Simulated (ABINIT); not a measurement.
## FeS2 (Marcasite): changed settings of a GW run in ABINIT

What do changed inputs do to GW on FeS2 (Marcasite)?

Program: ABINIT 10.8.3. Level of theory: PBE and many-body steps on it, plane waves. Results are calculated unless marked as measured.

## Step 1: Starting point

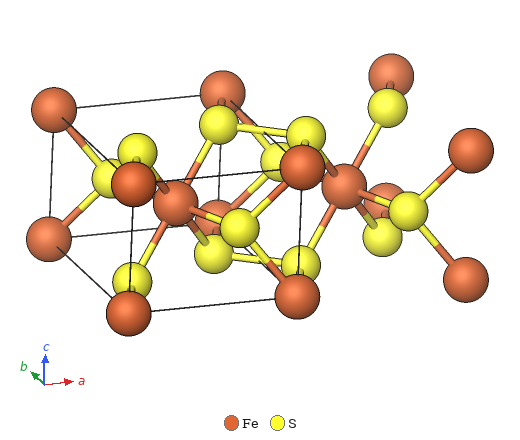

The starting structure, seen slightly off an axis (iron orange, sulfur yellow). 2×1×1 cells are drawn. Some periodic images of atoms are drawn too.

The cell and positions come from the Crystallography Open Database and are kept as given unless a step says otherwise.

## Step 2: Screening, 4×2×4 mesh, 127 bands, screening to 141.5 eV

This step: ABINIT 10.8.3; RPA screening on PBE, plane waves, norm-conserving pseudopotentials.

The RPA dielectric matrix is built and inverted for each q.

Input file run.abi:

```
acell 3*1.0 Angstrom
rprim 
  4.444600000000 0.000000000000 0.000000000000
  0.000000000000 5.424600000000 0.000000000000
  0.000000000000 0.000000000000 3.386400000000
ntypat 2
znucl 26 16
natom 6
typat 1 1 2 2 2 2
xred 
  0.000000000000 0.000000000000 0.000000000000
  0.500000000000 0.500000000000 0.500000000000
  0.200400000000 0.378700000000 0.000000000000
  0.799600000000 0.621300000000 0.000000000000
  0.700400000000 0.121300000000 0.500000000000
  0.299600000000 0.878700000000 0.500000000000
pp_dirpath "pseudos"
pseudos "Fe.upf, S.upf"
ecut 41
ngkpt 4 2 4
nshiftk 1
shiftk 0 0 0
kptopt 1
chksymbreak 0
istwfk *1
occopt 1
irdwfk 1
optdriver 3
nband 127
ecuteps 5.2
inclvkb 2
awtr 1
symchi 1
indata_prefix "in"
outdata_prefix "out"
tmpdata_prefix "tmp"
```

Started as:

```sh
$ OMP_NUM_THREADS=1 mpirun -n 16 abinit run.abi > log
```

Output:

```text
.Version 10.8.3 of ABINIT. v10.8.2 released Aug 2026.

 Symmetries : space group Pn n m (# 58); Bravais oP (primitive ortho.)
[... echo of the input left out ...]
== DATASET  1 ==================================================================
-   mpi_nproc: 16, omp_nthreads: 1 (-1 if OMP is not activated)

--- !DatasetInfo
iteration_state: {dtset: 1, }
dimensions: {natom: 6, nkpt: 18, mband: 127, nsppol: 1, nspinor: 1, nspden: 1, mpw: 6944, }
cutoff_energies: {ecut:  41.0, pawecutdg:  -1.0, }
electrons: {nelect:   5.60000000E+01, charge:   0.00000000E+00, occopt:   1.00000000E+00, tsmear:   1.00000000E-02, }

 SCREENING: Calculation of the susceptibility and dielectric matrices

 Based on a program developped by R.W. Godby, V. Olevano, G. Onida, and L. Reining.
 Incorporated in ABINIT by V. Olevano, G.-M. Rignanese, and M. Torrent.
.Using double precision arithmetic ; gwpc =  8

[... cell and pseudopotentials left out ...]
--------------------------------------------------------------------------------

 ==== K-mesh for the wavefunctions ====
 Number of points in the irreducible wedge :    18
[... list of points left out ...]
 Together with  8 symmetry operations and time-reversal symmetry
 yields    32 points in the full Brillouin Zone.

 ==== Q-mesh for the screening function ====
 Number of points in the irreducible wedge :    18
[... list of points left out ...]
 Together with  8 symmetry operations and time-reversal symmetry
 yields    32 points in the full Brillouin Zone.

 setmesh: FFT mesh size selected  =    40x   48x   30
          total number of points  =        57600

 vcoul_init : cutoff-mode = AUXILIARY_FUNCTION
 q-points for optical limit:   1
     1)      0.000010    0.000020    0.000030

- screening: taking advantage of time-reversal symmetry
- Maximum band index for partially occupied states nbvw = 28
- Remaining bands to be divided among processors   nbcw = 99
- Number of bands treated by each node ~6

 Number of electrons calculated from density =   56.0000; Expected =   56.0000
 average of density, n =  0.101637
 r_s =    1.3293
 omega_plasma =   30.7526 [eV]

 calculating chi0 at frequencies [eV] :
  1    0.000000E+00    0.000000E+00
  2    0.000000E+00    3.075261E+01

--------------------------------------------------------------------------------
  q-point number  1        q = ( 0.000000, 0.000000, 0.000000) [r.l.u.]
--------------------------------------------------------------------------------
[... chi0 elements left out ...]
 For q-point:  0.000010 0.000020 0.000030
  dielectric constant =  19.7531
  dielectric constant without local fields =  20.4953

  Average fulfillment of the sum rule on Im[epsilon] for q-point    1 :     50.07  [%]
[... wings left out ...]
  q-point number  2        q = ( 0.250000, 0.000000, 0.000000) [r.l.u.]
--------------------------------------------------------------------------------
[... chi0 elements left out ...]
  Average fulfillment of the sum rule on Im[epsilon] for q-point    2 :     59.11  [%]

 [... 16 further q-points ...]
```

Elapsed: 5.3 min, on 16 MPI ranks of Arm Neoverse N1, shared host; peak memory 11 GiB; 85 min of CPU time.

Numbers from this step:

| Property | Result |
| --- | --- |
| ε∞ with local fields, on this mesh, along the program's q direction | 19.75 |
| the same without local fields | 20.50 |
| plasma frequency | 30.75 eV |
| plane waves in the screening matrix | 321 |

Local fields lower ε∞ by 4 %. On a Γ-centred mesh this coarse the value itself is usually too large, while a short band sum pulls it down.

## Step 3: Base

The self-energy is evaluated for the states that the input lists, and the levels follow from it, in one-shot runs by the linearised quasiparticle equation.

This step: G0W0 on PBE, plane waves, norm-conserving pseudopotentials.

Changes to run.abi since step 2:

```diff
@@ -27,8 +27,19 @@
 irdwfk 1
-optdriver 3
+optdriver 4
 nband 127
+gwcalctyp 0
+ecutsigx 41
+symsigma 1
+nkptgw 3
+kptgw 
+  0.0000000000 0.5000000000 0.2500000000
+  0.0000000000 0.5000000000 0.5000000000
+  0.0000000000 0.0000000000 0.0000000000
+bdgw 
+  27 30
+  27 30
+  27 30
 ecuteps 5.2
-inclvkb 2
-awtr 1
-symchi 1
+irdscr 1
+ppmodel 1
 indata_prefix "in"
```

Output:

```text
.Version 10.8.3 of ABINIT. v10.8.2 released Aug 2026.

 Symmetries : space group Pn n m (# 58); Bravais oP (primitive ortho.)
[... echo of the input left out ...]
== DATASET  1 ==================================================================
-   mpi_nproc: 16, omp_nthreads: 1 (-1 if OMP is not activated)

--- !DatasetInfo
iteration_state: {dtset: 1, }
dimensions: {natom: 6, nkpt: 18, mband: 127, nsppol: 1, nspinor: 1, nspden: 1, mpw: 6944, }
cutoff_energies: {ecut:  41.0, pawecutdg:  -1.0, }
electrons: {nelect:   5.60000000E+01, charge:   0.00000000E+00, occopt:   1.00000000E+00, tsmear:   1.00000000E-02, }

 SIGMA: Calculation of the GW corrections

 Based on a program developped by R.W. Godby, V. Olevano, G. Onida, and L. Reining.
 Incorporated in ABINIT by V. Olevano, G.-M. Rignanese, and M. Torrent.
.Using double precision arithmetic ; gwpc =  8

[... cell and pseudopotentials left out ...]
--------------------------------------------------------------------------------

 ==== K-mesh for the wavefunctions ====
 Number of points in the irreducible wedge :    18
[... list of points left out ...]
 Together with  8 symmetry operations and time-reversal symmetry
 yields    32 points in the full Brillouin Zone.

 ==== Q-mesh for screening function ====
 Number of points in the irreducible wedge :    18
[... list of points left out ...]
 Together with  8 symmetry operations and time-reversal symmetry
 yields    32 points in the full Brillouin Zone.

 vcoul_init : cutoff-mode = AUXILIARY_FUNCTION
 q-points for optical limit:   1
     1)      0.000010    0.000020    0.000030
 setmesh: FFT mesh size selected  =    50x   60x   40
          total number of points  =       120000

 Number of electrons calculated from density =   56.0000; Expected =   56.0000
 average of density, n =  0.101637
 r_s =    1.3293
 omega_plasma =   30.7526 [eV]

 === KS Band Gaps ===
  >>>> For spin  1
   Minimum direct gap =   1.1345 [eV], located at k-point      :   0.0000  0.5000  0.5000
   Fundamental gap    =   0.8106 [eV], Top of valence bands at :   0.0000  0.5000  0.2500
                                       Bottom of conduction at :   0.0000  0.5000  0.5000
 SIGMA fundamental parameters:
 PLASMON POLE MODEL  1
 number of plane-waves for SigmaX                 6907
 number of plane-waves for SigmaC and W            321
 number of plane-waves for wavefunctions          6907
 number of bands                                   127
 number of independent spin polarizations            1
 number of spinorial components                      1
 number of k-points in IBZ                          18
 number of q-points in IBZ                          18
 number of symmetry operations                       8
 number of k-points in BZ                           32
 number of q-points in BZ                           32
 number of frequencies for dSigma/dE                 9
 frequency step for dSigma/dE [eV]                0.25
 number of omega for Sigma on real axis              0
 max omega for Sigma on real axis  [eV]           0.00
 zcut for avoiding poles [eV]                     0.10

 EPSILON^-1 parameters (SCR file):
 dimension of the eps^-1 matrix on file            321
 dimension of the eps^-1 matrix used               321
 number of plane-waves for wavefunctions          6907
 number of bands                                   127
 number of q-points in IBZ                          18
 number of frequencies                               2
 number of real frequencies                          1
 number of imag frequencies                          1

 matrix elements of self-energy operator (all in [eV])

 Perturbative Calculation

--- !SelfEnergy_ee
iteration_state: {dtset: 1, }
kpoint     : [   0.000,    0.500,    0.250, ]
spin       : 1
KS_gap     :    1.334
QP_gap     :    1.457
Delta_QP_KS:    0.123
data: !SigmaeeData |
     Band     E0 <VxcDFT>   SigX SigC(E0)      Z dSigC/dE  Sig(E)    E-E0       E
       27   9.279 -25.350 -30.028   6.000   0.720  -0.389 -24.399   0.951  10.231
       28   9.279 -25.350 -30.028   6.000   0.720  -0.389 -24.399   0.951  10.231
       29  10.614 -23.283 -17.847  -3.977   0.736  -0.358 -22.209   1.074  11.688
       30  10.614 -23.283 -17.847  -3.977   0.736  -0.358 -22.209   1.074  11.688

--- !SelfEnergy_ee
iteration_state: {dtset: 1, }
kpoint     : [   0.000,    0.500,    0.500, ]
spin       : 1
KS_gap     :    1.134
QP_gap     :    1.393
Delta_QP_KS:    0.258
data: !SigmaeeData |
     Band     E0 <VxcDFT>   SigX SigC(E0)      Z dSigC/dE  Sig(E)    E-E0       E
       27   8.956 -27.082 -32.596   7.075   0.704  -0.420 -25.983   1.099  10.055
       28   8.956 -27.082 -32.596   7.075   0.704  -0.420 -25.983   1.099  10.055
[...]
--- !SelfEnergy_ee
iteration_state: {dtset: 1, }
kpoint     : [   0.000,    0.000,    0.000, ]
spin       : 1
KS_gap     :    1.739
QP_gap     :    0.964
Delta_QP_KS:   -0.775
data: !SigmaeeData |
     Band     E0 <VxcDFT>   SigX SigC(E0)      Z dSigC/dE  Sig(E)    E-E0       E
[...]
28   8.753 -25.487 -27.657   3.622   0.721  -0.388 -24.441   1.046   9.800
       29  10.492 -13.170  -9.432  -3.394   0.787  -0.271 -12.899   0.271  10.763
       30  10.678 -26.700 -22.327  -2.559   0.722  -0.385 -25.390   1.310  11.988

== END DATASET(S) ==============================================================
================================================================================

 -outvars: echo values of variables after computation  --------
           etotal      0.0000000000E+00
            nband         127
             nkpt          18
          spgroup          58
 [... the other variables as echoed above ...]

 Calculation completed.
```

Elapsed: 26 s, on 16 MPI ranks; peak memory 5.6 GiB.

This step gave:

```
G0W0 gap on the points computed              : 0.532 eV
starting gap on the mesh                     : 0.8106 eV
k of the valence top                         : 0, 0.5, 0.25
k of the conduction bottom                   : 0, 0, 0
Z at the valence top                         : 0.72
Z at the conduction bottom                   : 0.787
least direct G0W0 gap on the computed points : 0.9630 eV
```

The gap on the mesh goes from 0.81 eV to 0.53 eV, a correction of −0.28 eV.

## Step 4: Fewer bands in the self-energy

Changes to run.abi since step 3:

```diff
@@ -28,3 +28,3 @@
 optdriver 4
-nband 127
+nband 34
 gwcalctyp 0
```

Output:

```text
.Version 10.8.3 of ABINIT. v10.8.2 released Aug 2026.

 Symmetries : space group Pn n m (# 58); Bravais oP (primitive ortho.)
[... echo of the input left out ...]
== DATASET  1 ==================================================================
-   mpi_nproc: 16, omp_nthreads: 1 (-1 if OMP is not activated)

--- !DatasetInfo
iteration_state: {dtset: 1, }
dimensions: {natom: 6, nkpt: 18, mband: 34, nsppol: 1, nspinor: 1, nspden: 1, mpw: 6944, }
cutoff_energies: {ecut:  41.0, pawecutdg:  -1.0, }
electrons: {nelect:   5.60000000E+01, charge:   0.00000000E+00, occopt:   1.00000000E+00, tsmear:   1.00000000E-02, }

 SIGMA: Calculation of the GW corrections

 Based on a program developped by R.W. Godby, V. Olevano, G. Onida, and L. Reining.
 Incorporated in ABINIT by V. Olevano, G.-M. Rignanese, and M. Torrent.
.Using double precision arithmetic ; gwpc =  8

[... cell and pseudopotentials left out ...]
--------------------------------------------------------------------------------

 ==== K-mesh for the wavefunctions ====
 Number of points in the irreducible wedge :    18
[... list of points left out ...]
 Together with  8 symmetry operations and time-reversal symmetry
 yields    32 points in the full Brillouin Zone.

 ==== Q-mesh for screening function ====
 Number of points in the irreducible wedge :    18
[... list of points left out ...]
 Together with  8 symmetry operations and time-reversal symmetry
 yields    32 points in the full Brillouin Zone.

 vcoul_init : cutoff-mode = AUXILIARY_FUNCTION
 q-points for optical limit:   1
     1)      0.000010    0.000020    0.000030
 setmesh: FFT mesh size selected  =    50x   60x   40
          total number of points  =       120000

 Number of electrons calculated from density =   56.0000; Expected =   56.0000
[...]
number of plane-waves for wavefunctions          6907
 number of bands                                   127
 number of q-points in IBZ                          18
 number of frequencies                               2
 number of real frequencies                          1
 number of imag frequencies                          1

 matrix elements of self-energy operator (all in [eV])

 Perturbative Calculation

--- !SelfEnergy_ee
iteration_state: {dtset: 1, }
kpoint     : [   0.000,    0.500,    0.250, ]
spin       : 1
KS_gap     :    1.334
QP_gap     :    1.645
Delta_QP_KS:    0.311
data: !SigmaeeData |
     Band     E0 <VxcDFT>   SigX SigC(E0)      Z dSigC/dE  Sig(E)    E-E0       E
       27   9.279 -25.350 -30.028   7.498   0.738  -0.354 -23.268   2.082  11.361
       28   9.279 -25.350 -30.028   7.498   0.738  -0.354 -23.268   2.082  11.361
       29  10.614 -23.283 -17.847  -2.284   0.759  -0.317 -20.890   2.393  13.006
[...]
--- !SelfEnergy_ee
iteration_state: {dtset: 1, }
kpoint     : [   0.000,    0.500,    0.500, ]
spin       : 1
KS_gap     :    1.134
QP_gap     :    1.420
Delta_QP_KS:    0.286
data: !SigmaeeData |
     Band     E0 <VxcDFT>   SigX SigC(E0)      Z dSigC/dE  Sig(E)    E-E0       E
[...]
--- !SelfEnergy_ee
iteration_state: {dtset: 1, }
kpoint     : [   0.000,    0.000,    0.000, ]
spin       : 1
KS_gap     :    1.739
QP_gap     :    2.052
Delta_QP_KS:    0.313
data: !SigmaeeData |
     Band     E0 <VxcDFT>   SigX SigC(E0)      Z dSigC/dE  Sig(E)    E-E0       E
[...]
29  10.492 -13.170  -9.432  -0.954   0.826  -0.211 -10.871   2.299  12.791
       30  10.678 -26.700 -22.327  -1.055   0.741  -0.349 -24.240   2.460  13.138

== END DATASET(S) ==============================================================
================================================================================

 -outvars: echo values of variables after computation  --------
           etotal      0.0000000000E+00
            nband          34
             nkpt          18
          spgroup          58
 [... the other variables as echoed above ...]

 Calculation completed.
```

Wall time 13 s (16 MPI ranks); peak memory 4.7 GiB; 3.3 min of CPU time.

This step gave:

| Quantity | Value |
| --- | --- |
| G0W0 gap on the points computed | 1.034 eV |
| starting gap on the mesh | 0.8106 eV |
| k of the valence top | 0, 0.5, 0.25 |
| k of the conduction bottom | 0, 0.5, 0.5 |
| Z at the valence top | 0.738 |
| Z at the conduction bottom | 0.735 |
| least direct G0W0 gap on the computed points | 1.42 eV |

(Part 1 of 2 ends here.)

[Paths, hosts, dates, memory and timing lines, banners, echoed tables and standing remarks are left out of the program output.]

[Logs are printed without paths, hosts, clocks, repeated set-up lines and the standing remarks that a program may print on its own settings, such as how far it seeks lower states.]

[Runs of the session that timed out or met a known fault of the program may be left out.]

[Hosts, paths, dates, database ids (printed as entryN), source tags and the programs' standing remarks are cut or masked in the printed files.]

[G0W0 gaps are taken among the corrected bands and points alone; a level outside them can change the order at an edge.]

[Where the unnamed code stands beside ABINIT at settings called matched, ABINIT's density can come from a denser mesh and the files from another edition; pairs whose starting gaps differed by over 0.03 eV were left out, so agreement reads better than it is.]
